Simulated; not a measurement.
## The substitutional impurity C_Si in Si3N4 (P6_3/m) at charge 0

Wanted: the geometry of C_Si at charge 0 in Si3N4 (P6_3/m), and the states that it brings. We take a cell of 126 host atoms with 1 Si taken out and 1 C put in.

Main program and level: unnamed code; plane-wave PAW DFT, PBEsol; relaxation and single points of a defect supercell.

## (1) The starting structure

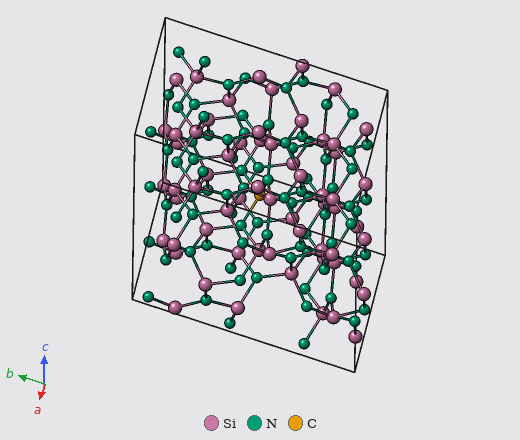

The starting structure, seen from a free direction (silicon pink, nitrogen teal, carbon orange). Some periodic images of atoms are drawn too.

The cell holds 126 atoms: 53 Si, 72 N and 1 C. Cell: a = 13.206 Å, b = 13.206 Å, c = 8.731 Å, α = 90.0°, β = 90.0°, γ = 120.0°. It derives from Si3N4 (space group P6_3/m). Nearest the centre at fractional (0.353, 0.473, 0.583): C44 at 0.00 Å, N62 at 1.73 Å, N113 at 1.74 Å, N71 at 1.74 Å, N67 at 1.74 Å, Si86 at 2.91 Å, Si2 at 2.91 Å, Si56 at 3.00 Å.

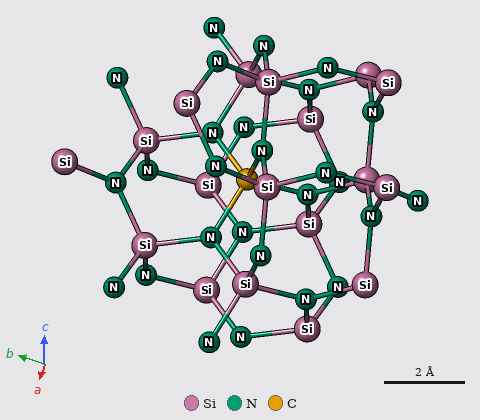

The atoms within 5 Å of the centre.

Known beforehand: the electronic dielectric constant, (4.29, 4.29, 4.37), and the static one, (8.29, 8.29, 8.25), from a response run on this crystal (DFPT, PBEsol) at that run's own cell.

The cell's shortest repeat is 8.7 Å.

## (2) Geometry, PBEsol

Random displacements of about 0.05 Å break the site symmetry at the start, so that the relaxation can reach a distorted minimum if there is one. Forces are taken at one point at (¼, ¼, ¼).

q0.relax/input.yaml reads:

```yaml
crystal:
  lattice:
    - [11.43668588, 6.60297367, 0.0]
    - [-11.43668588, 6.60297367, 0.0]
    - [0.0, 0.0, 2.91025578]
  atoms:
    - { symbol: Si, position: [0.01950046, 0.80655545, 0.75] }
    - { symbol: Si, position: [0.3528338, 0.47322211, 0.75] }
    - { symbol: Si, position: [0.68616713, 0.13988878, 0.75] }
    - { symbol: Si, position: [0.21294502, 0.01950046, 0.25] }
    - { symbol: Si, position: [0.54627835, 0.68616713, 0.25] }
    - { symbol: Si, position: [0.87961168, 0.3528338, 0.25] }
    - { symbol: Si, position: [0.13988878, 0.45372165, 0.25] }
    - { symbol: Si, position: [0.47322211, 0.12038832, 0.25] }
    - { symbol: Si, position: [0.80655545, 0.78705498, 0.25] }
    - { symbol: Si, position: [0.19344455, 0.21294502, 0.75] }
    - { symbol: Si, position: [0.52677789, 0.87961168, 0.75] }
    - { symbol: Si, position: [0.86011122, 0.54627835, 0.75] }
    - { symbol: Si, position: [0.12038832, 0.6471662, 0.75] }
    - { symbol: Si, position: [0.45372165, 0.31383287, 0.75] }
    - { symbol: Si, position: [0.78705498, 0.98049954, 0.75] }
    - { symbol: Si, position: [0.31383287, 0.86011122, 0.25] }
    - { symbol: Si, position: [0.6471662, 0.52677789, 0.25] }
    - { symbol: Si, position: [0.98049954, 0.19344455, 0.25] }
    - { symbol: "N", position: [0.0, 0.66666667, 0.75] }
    - { symbol: "N", position: [0.33333333, 0.33333333, 0.75] }
    - { symbol: "N", position: [0.66666667, 0.0, 0.75] }
    - { symbol: "N", position: [0.0, 0.33333333, 0.25] }
    - { symbol: "N", position: [0.33333333, 0.0, 0.25] }
    - { symbol: "N", position: [0.66666667, 0.66666667, 0.25] }
    - { symbol: "N", position: [0.21345843, 0.45653274, 0.75] }
    - { symbol: "N", position: [0.54679176, 0.12319941, 0.75] }
    - { symbol: "N", position: [0.8801251, 0.78986608, 0.75] }
    - { symbol: "N", position: [0.09025902, 0.8801251, 0.25] }
    - { symbol: "N", position: [0.42359235, 0.54679176, 0.25] }
    - { symbol: "N", position: [0.75692569, 0.21345843, 0.25] }
    - { symbol: "N", position: [0.12319941, 0.57640765, 0.25] }
    - { symbol: "N", position: [0.45653274, 0.24307431, 0.25] }
    - { symbol: "N", position: [0.78986608, 0.90974098, 0.25] }
    - { symbol: "N", position: [0.21013392, 0.09025902, 0.75] }
    - { symbol: "N", position: [0.54346726, 0.75692569, 0.75] }
    - { symbol: "N", position: [0.87680059, 0.42359235, 0.75] }
    - { symbol: "N", position: [0.1198749, 0.21013392, 0.25] }
    - { symbol: "N", position: [0.45320824, 0.87680059, 0.25] }
    - { symbol: "N", position: [0.78654157, 0.54346726, 0.25] }
    - { symbol: "N", position: [0.24307431, 0.78654157, 0.75] }
    - { symbol: "N", position: [0.57640765, 0.45320824, 0.75] }
    - { symbol: "N", position: [0.90974098, 0.1198749, 0.75] }
  supercell: [1, 1, 3]
  defects: [{ substitution: { at: 43, symbol: C } }]
basis:
  ecutwfc: 420
  xc_grid: 2
hamiltonian:
  xc: pbesol
  pseudopotentials: { kind: paw, paw: { folder: soft_1 }, xc_functional: pbe }
kpoints:
  mp_grid: { grid: [1, 1, 1], shift: [0.25, 0.25, 0.25] }
scf:
  occupations: { method: fixed }
  max_iter: 80
output:
  forces: true
  charged_corrections: { epsilon: [4.29, 4.29, 4.37], static_epsilon: [8.29, 8.29, 8.25] }
relax:
  f_tol: 0.02
  max_steps: 80
  random_displacement: { amplitude: 0.05, seed: 345 }
checkpoint:
  write: "../q0.relax.run"
  compress: false
  write_wavefunctions: true
  write_every: 100000
```

Run with:

```bash
> dft run input.yaml --threads 8 --pin off --max-ram 22609MiB --backend cpu --events-out ev --progress --plain --runs-dir out
```

Numbers of over 12 decimals in the logs are rounded to 6 here.

The program printed:

```text
[... repeated set-up lines and file paths are left out, and long positions are rounded to six places ...]
Engine: dft, aarch64-unknown-linux-gnu
Pseudopotentials: kind: paw
Pseudopotential: Si, paw, valence charge 4, recommended cutoff 420 eV (normal), soft_1/Si.paw
Pseudopotential: N, paw, valence charge 5, recommended cutoff 420 eV (normal), soft_1/N.paw
Pseudopotential: C, paw, valence charge 4, recommended cutoff 420 eV (normal), soft_1/C.paw
Functional definition: PBEsol
  exchange = pbesol_x
  correlation = pbesol_c
Crystal: 126 atoms, lattice volume = 1318.628 Å³
Basis set: ecut = 420 eV, 25805 PW (Γ), exchange–correlation on 180×180×120 points (8 copies of the dense FFT grid, shifted against one another)
Bands: 414, of which v1, the nominal top of the filled ones, is band 288 counted from 1 (287 counted from 0)
Symmetry: 1 space group operations
k-points: 1
Non-local potential: Si, projectors of the file, l = 0: 2, l = 1: 2, l = 2: 1
Non-local potential: N, projectors of the file, l = 0: 2, l = 1: 2, l = 2: 1
Non-local potential: C, projectors of the file, l = 0: 2, l = 1: 2, l = 2: 1
PAW form: soft (Blöchl's): semilocal exchange-correlation on the pseudo side does not see the compensation charge
PAW frozen core: Si, regenerated for the run's functional, and the local potential with it (the file was generated under x = pbe(κ = 0.804, μ = 0.219515), c = pbe(β = 0.066725))
PAW frozen core: N, regenerated for the run's functional, and the local potential with it (the file was generated under x = pbe(κ = 0.804, μ = 0.219515), c = pbe(β = 0.066725))
PAW frozen core: C, regenerated for the run's functional, and the local potential with it (the file was generated under x = pbe(κ = 0.804, μ = 0.219515), c = pbe(β = 0.066725))
PAW one-centre angular grid: Si, 110 points (default); XC on 64 Gauss nodes
PAW one-centre angular grid: N, 110 points (default); XC on 64 Gauss nodes
PAW one-centre angular grid: C, 110 points (default); XC on 64 Gauss nodes
Initial density: superposition of atomic densities (chi_scale 0.1, normalization cell, long waves kept (reshape's long-wave potential 0.21 eV rms))
Initial wavefunctions: pseudopotential atomic-orbital guess
Functional: x = pbesol(κ = 0.804, μ = 0.123457), c = pbesol(β = 0.046)
SCF iter   1: F=—  HF=-60674.142385 eV  |F-HF|=—  |Δ(HF+E_count)|=         —  Δρ=1.48e-1  dr2=3.07e2  ethr=3.10e-3  ⟨swp⟩=6.0  Hψ=1646  notcnv=0  defer=121
preconditioner: auto → Resta (q_TF=auto, 2.377 Å⁻¹)  ε∞=3.6  [insulator: Δε(μ)=4.616 eV  Ē_g=15.314 eV  n_scr=282 (ndim 8)  ℏωp=24.5 eV  f_vac=0.011  ε∞_Penn≈3.6]
SCF iter   2: F=—  HF=-60581.560052 eV  |F-HF|=—  |Δ(HF+E_count)|=    9.26e1  Δρ=4.92e-2  dr2=1.81e1  ethr=3.10e-3  ⟨swp⟩=4.0  Hψ=938  notcnv=0  defer=124
SCF iter   3: F=—  HF=-60578.189205 eV  |F-HF|=—  |Δ(HF+E_count)|=    3.37e0  Δρ=2.41e-2  dr2=4.29e0  ethr=3.10e-3  ⟨swp⟩=2.0  Hψ=297  notcnv=0  defer=123
SCF iter   4: F=—  HF=-60577.694682 eV  |F-HF|=—  |Δ(HF+E_count)|=   4.95e-1  Δρ=7.31e-3  dr2=8.07e-1  ethr=7.44e-4  ⟨swp⟩=4.0  Hψ=517  notcnv=0  defer=124
SCF iter   5: F=—  HF=-60577.536817 eV  |F-HF|=—  |Δ(HF+E_count)|=   1.58e-1  Δρ=1.70e-3  dr2=3.89e-2  ethr=1.40e-4  ⟨swp⟩=4.0  Hψ=644  notcnv=0  defer=124
SCF iter   6: F=—  HF=-60577.567766 eV  |F-HF|=—  |Δ(HF+E_count)|=   3.09e-2  Δρ=5.91e-4  dr2=5.72e-3  ethr=6.75e-6  ⟨swp⟩=3.0  Hψ=523  notcnv=0  defer=124
SCF iter   7: F=—  HF=-60577.568916 eV  |F-HF|=—  |Δ(HF+E_count)|=   1.15e-3  Δρ=2.56e-4  dr2=1.12e-3  ethr=9.93e-7  ⟨swp⟩=2.0  Hψ=632  notcnv=0  defer=124
SCF iter   8: F=—  HF=-60577.569820 eV  |F-HF|=—  |Δ(HF+E_count)|=   9.03e-4  Δρ=1.06e-4  dr2=1.94e-4  ethr=1.94e-7  ⟨swp⟩=2.0  Hψ=563  notcnv=0  defer=124
SCF iter   9: F=—  HF=-60577.570055 eV  |F-HF|=—  |Δ(HF+E_count)|=   2.35e-4  Δρ=4.33e-5  dr2=2.80e-5  ethr=3.37e-8  ⟨swp⟩=2.0  Hψ=580  notcnv=0  defer=124
SCF iter  10: F=-60577.570076 eV  HF=-60577.570076 eV  |F-HF|=6.22e-8  |Δ(HF+E_count)|=   2.15e-5  Δρ=1.97e-5  dr2=5.49e-6  ethr=1.74e-9  ⟨swp⟩=5.0  Hψ=1244  notcnv=0
SCF 1 converged in 10 iterations: F = -60577.570076 eV  dr2 = 5.49e-6
  greatest PAW one-centre occupation: 0.797 electrons in one spin orbital (limit 2), on the N atom at site 20 (counted from 0), in its partial waves of l = 0
relax step   1: F+E_penalty+E_count = -60577.57007602 eV  Δ(F+E_penalty+E_count) = +0.000e0 eV  max|allowed force component| = 4.080e0 eV/Å  Δτ_max = 0.0000 Å  (10 SCF iters, dr2 threshold 1.00e-5 eV, accepted)
[... the SCF cycles and remarks between the steps are left out from here to the last step ...]
relax step   2: F+E_penalty+E_count = -60581.97425177 eV  Δ(F+E_penalty+E_count) = -4.404e0 eV  max|allowed force component| = 2.587e0 eV/Å  Δτ_max = 0.1428 Å  (6 SCF iters, dr2 threshold 1.00e-4 eV, accepted)
relax step   3: F+E_penalty+E_count = -60584.13170558 eV  Δ(F+E_penalty+E_count) = -2.157e0 eV  max|allowed force component| = 4.852e-1 eV/Å  Δτ_max = 0.1258 Å  (6 SCF iters, dr2 threshold 1.00e-4 eV, accepted)
relax step   4: F+E_penalty+E_count = -60584.09069828 eV  Δ(F+E_penalty+E_count) = +4.101e-2 eV  max|allowed force component| = 6.059e-1 eV/Å  Δτ_max = 0.0678 Å  (6 SCF iters, dr2 threshold 1.47e-5 eV, rejected (line search))
relax step   5: F+E_penalty+E_count = -60584.21518693 eV  Δ(F+E_penalty+E_count) = -8.348e-2 eV  max|allowed force component| = 7.216e-2 eV/Å  Δτ_max = 0.0312 Å  (8 SCF iters, accepted)
relax step   6: F+E_penalty+E_count = -60584.21706431 eV  Δ(F+E_penalty+E_count) = -1.877e-3 eV  max|allowed force component| = 3.025e-2 eV/Å  Δτ_max = 0.0056 Å  (6 SCF iters, accepted)
SCF iter   1: F=—  HF=-60584.217977 eV  |F-HF|=—  |Δ(HF+E_count)|=         —  Δρ=9.47e-5  dr2=1.10e-4  ethr=1.75e-7  ⟨swp⟩=4.0  Hψ=792  notcnv=0  defer=124
SCF iter   2: F=—  HF=-60584.217949 eV  |F-HF|=—  |Δ(HF+E_count)|=   2.77e-5  Δρ=4.85e-5  dr2=2.55e-5  ethr=1.91e-8  ⟨swp⟩=3.0  Hψ=711  notcnv=0  defer=121
SCF iter   3: F=—  HF=-60584.217172 eV  |F-HF|=—  |Δ(HF+E_count)|=   7.77e-4  Δρ=1.25e-5  dr2=1.70e-6  ethr=4.43e-9  ⟨swp⟩=2.0  Hψ=581  notcnv=0  defer=121
SCF iter   4: F=—  HF=-60584.217171 eV  |F-HF|=—  |Δ(HF+E_count)|=   3.62e-7  Δρ=3.46e-6  dr2=1.40e-7  ethr=2.95e-10  ⟨swp⟩=2.0  Hψ=581  notcnv=0  defer=121
SCF iter   5: F=-60584.217171 eV  HF=-60584.217171 eV  |F-HF|=1.72e-9  |Δ(HF+E_count)|=   3.03e-9  Δρ=8.04e-7  dr2=1.07e-8  ethr=1.74e-11  ⟨swp⟩=4.0  Hψ=1139  notcnv=0
SCF 7 converged in 5 iterations: F = -60584.217171 eV  dr2 = 1.07e-8
relax step   7: F+E_penalty+E_count = -60584.21717149 eV  Δ(F+E_penalty+E_count) = -1.072e-4 eV  max|allowed force component| = 6.359e-3 eV/Å  Δτ_max = 0.0018 Å  (5 SCF iters, accepted)
NSCF: frozen V_eff on 1 k-points
the band table was solved once a step of the walk had ended and its energy, with any forces and stress, was formed, with the checks that follow a solve (2206 applications of the Hamiltonian). They found nothing against the state; [...]
SCF converged after 5 iterations
Free energy (F): -60584.217171 eV
Harris-Foulkes:  -60584.217171 eV  (|F-HF|=1.72e-9)
Internal energy: -60584.217171 eV  (E = F + TS)
E sigma→0 (E₀):  -60584.217171 eV
Fermi energy:    7.871714 eV
--- Per-component energies (eV) ---
  E_band       = 441.143784
  E_kinetic    = 11960.909044
  E_local      = -18372.354746  (includes V_loc(G=0)·N_el)
  E_nonlocal   = 3666.026341
  E_hartree    = 6456.152259
  E_xc         = -7353.024300
  E_vxc        = -8126.588095  (∫ρ·V_xc dr)
  E_paw        = -35388.829874  (= ΣΔE_a)
  E_vpaw       = -1599.218290  (= ΣTr[D̂ρ^β])
  E_aug_tail   = 0.064138  (compensation charges beyond the density's cutoff)
  E_ewald      = -21556.876965
  E_core_change = 3.716932  (= ΣΔE_core)
  E_smearing   = -0.000000  (= −TS)
  E_closure    = 0.000000  (closes the sum)
  Σ components = -60584.217171   (vs F -60584.217171, Δ=0.00e0)
--- Forces (eV/Å), atoms counted from 1 ---
  atom   1  Si    -0.00035936    -0.00082595    -0.00033326
  atom   2  Si    -0.00018300     0.00205324    -0.00176606
  [... 41 atoms left out ...]
  atom  44  C     -0.00458690    -0.00635870    -0.00289231
  [... 2 atoms left out ...]
  atom  47  Si    -0.00026275     0.00279336    -0.00229000
  [... 4 atoms left out ...]
  atom  52  Si     0.00001909    -0.00401882    -0.00028381
  [... 3 atoms left out ...]
  atom  56  Si     0.00083565     0.00154821     0.00007991
  [... 5 atoms left out ...]
  atom  62  N     -0.00238926     0.00092427     0.00035986
  [... 4 atoms left out ...]
  atom  67  N      0.00362749     0.00092856    -0.00046510
  [... 3 atoms left out ...]
  atom  71  N      0.00016516    -0.00004444     0.00308158
  [... 14 atoms left out ...]
  atom  86  Si     0.00004349     0.00221370     0.00210870
  [... 26 atoms left out ...]
  atom 113  N      0.00150880     0.00039232     0.00107631
  [... 13 atoms left out ...]
  max |Σ_I F_I| component: 6.02e-5 eV/Å
--- Band table (eV) ---
  k-point 0: bands = ["-10.5866", "-9.8106", "-9.6840", "-9.5321", [... 406 left out ...] "17.0324", "17.0563", "17.0881", "17.1057"]
--- Relaxed structure (7 steps of the walk, 6 accepted, 0 SCFs on fresh bases) ---
  F+E_penalty+E_count = -60584.21717149 eV   max|allowed force component| = 6.359e-3 eV/Å
  atoms:
    - { symbol: Si, position: [0.019165, 0.806807, 0.251129] }
    - { symbol: Si, position: [0.351490, 0.470188, 0.256079] }
    [... 41 atoms left out ...]
    - { symbol: C, position: [0.349321, 0.470968, 0.583518] }
    [... 2 atoms left out ...]
    - { symbol: Si, position: [0.538361, 0.678778, 0.422328] }
    [... 4 atoms left out ...]
    - { symbol: Si, position: [0.196519, 0.222290, 0.583507] }
    [... 3 atoms left out ...]
    - { symbol: Si, position: [0.451657, 0.319520, 0.583503] }
    [... 5 atoms left out ...]
    - { symbol: N, position: [0.335229, 0.350100, 0.583521] }
    [... 4 atoms left out ...]
    - { symbol: N, position: [0.226546, 0.455949, 0.583502] }
    [... 3 atoms left out ...]
    - { symbol: N, position: [0.413488, 0.536978, 0.436948] }
    [... 14 atoms left out ...]
    - { symbol: Si, position: [0.351489, 0.470191, 0.910926] }
    [... 26 atoms left out ...]
    - { symbol: N, position: [0.413479, 0.536982, 0.730040] }
    [... 13 atoms left out ...]
```

Run time: 1.9 min. Hardware: 8 threads of Arm Neoverse V2, shared host; peak memory 3.1 GiB; 14 min of CPU time.

Step by step:

```
step  energy less that of the first step (eV)  largest force component (eV/Å)
   1                                   0.0000                          4.0802
   2                                  -4.4042                          2.5869
   3                                  -6.5616                          0.4852
   4                                  -6.5206                          0.6059
   5                                  -6.6451                          0.0722
   6                                  -6.6470                          0.0302
   7                                  -6.6471                          0.0064
```

Relaxation step 4 was tried and not accepted.

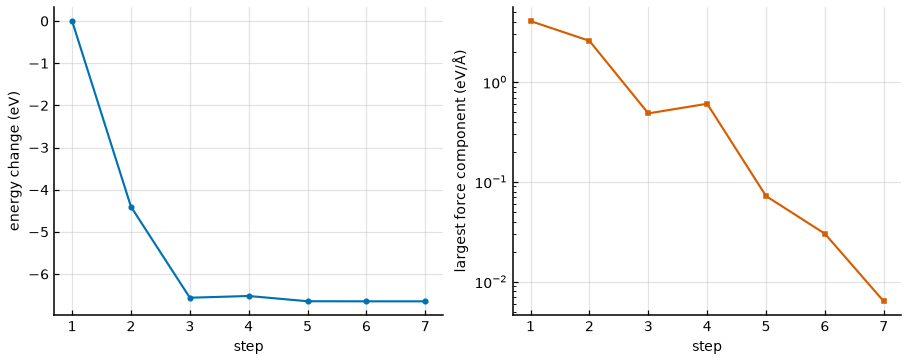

Energy and largest force along the relaxation.

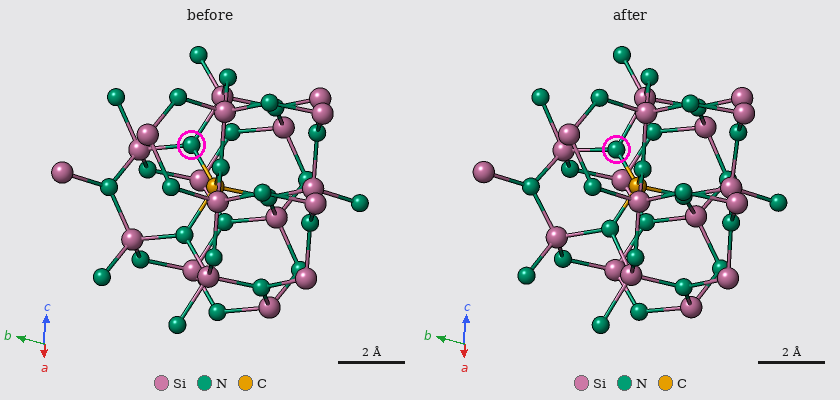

Before and after: the atoms that start within 5 Å of the centre. N113, which moves most, is ringed if it is among them.

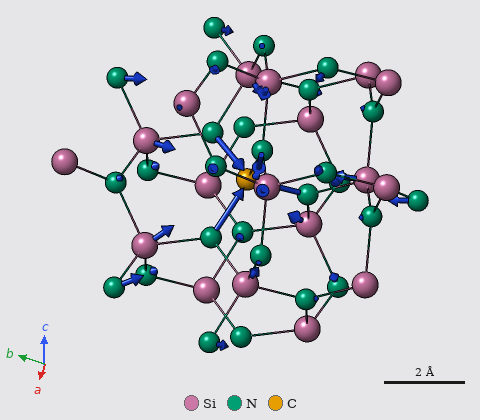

Displacements in the relaxation from the typed sites near the centre, exaggerated, the mean shift taken out; the longest in the cell stands for 0.22 Å.

The atoms that moved most (Å, from the sites as typed, ahead of the random displacement, the mean shift of all atoms taken out):

```
atom      dx      dy      dz  length
N113  -0.001  -0.128  -0.176   0.217
 N71  -0.001  -0.128   0.176   0.217
 N62  -0.168   0.127   0.000   0.211
 N67   0.159   0.086   0.000   0.181
Si52  -0.070   0.086   0.000   0.110
Si89  -0.004  -0.097  -0.048   0.108
Si47  -0.004  -0.097   0.048   0.108
N119   0.001  -0.101  -0.023   0.104
```

The largest force component ends at 0.0064 eV/Å, within the tolerance of 0.02 eV/Å. The energy fell by 6.65 eV, counted from the randomly displaced start.

Neighbours of C44 at the end:

```
atom  distance (Å)
 N62         1.512
 N67         1.532
N113         1.541
 N71         1.542
Si86         2.859
 Si2         2.859
Si52         2.869
Si56         2.920
Si91         2.957
Si49         2.957
```

(Continued in part 2 of 2.)

[Logs are printed without paths, hosts, clocks, repeated set-up lines and the standing remarks that a program may print on its own settings, such as how far it seeks lower states.]

[Hosts, paths, dates, database ids (printed as entryN), source tags and the programs' standing remarks are cut or masked in the printed files.]

[A defect's name tells the site on which it was built; relaxed atoms can leave that site.]

[For some hosts the program warned that the k-mesh of the response run may be too coarse for force constants and the static dielectric constant; such warnings are not shown here.]
